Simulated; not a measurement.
# Heat capacity of SnSb from its phonons

SnSb (space group Fm3̄m, No. 225); a = 6.086 Å. The phonons behind the curve were computed with PBEsol by linear response on a 4 × 4 × 4 mesh of wavevectors, at the computed lattice constants.

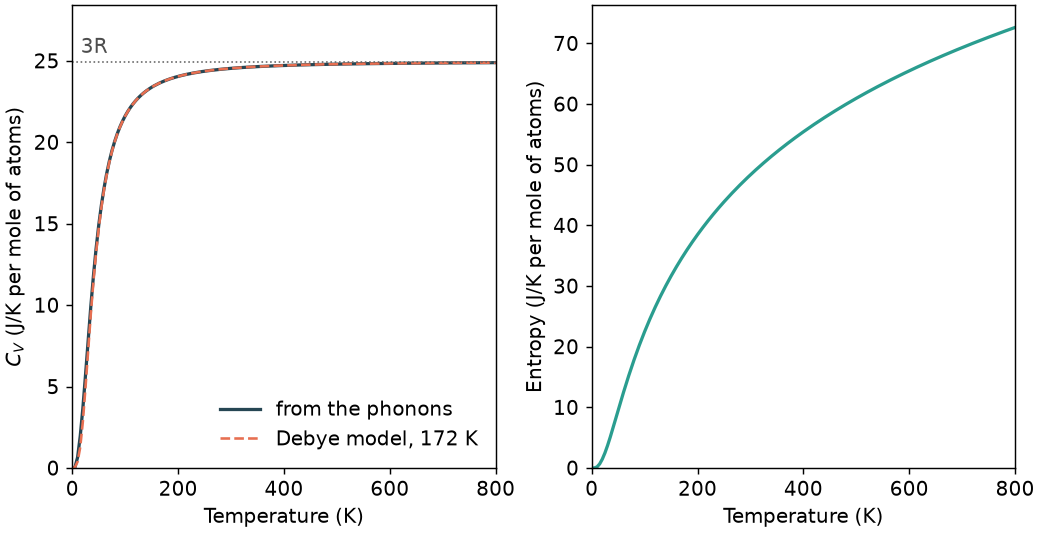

At 300 K the heat capacity is 24.5 J/K per mole of atoms, 98 % of the classical 3R = 24.9. It passes half of the classical value at 42 K. The highest phonon frequency is 130 cm⁻¹, which corresponds to 187 K: far below that temperature the stiffest modes are hardly excited. The dashed line is a Debye model with 172 K, taken from the second moment of the spectrum. It departs most near 20 K, where it is 0.8 J/K lower than the sum over the computed modes. The vibrational entropy at 300 K is 48.3 J/K per mole of atoms. The calculation is harmonic and at constant volume, so a measured heat capacity at constant pressure lies somewhat higher at high temperature.

The run (DFPT phonons, PBEsol, SnSb, 2 atoms, k-mesh 12×12×12, cutoff 420 eV, q-mesh 4×4×4) took 4.7 min on 4 threads of Arm Neoverse V2, shared host.
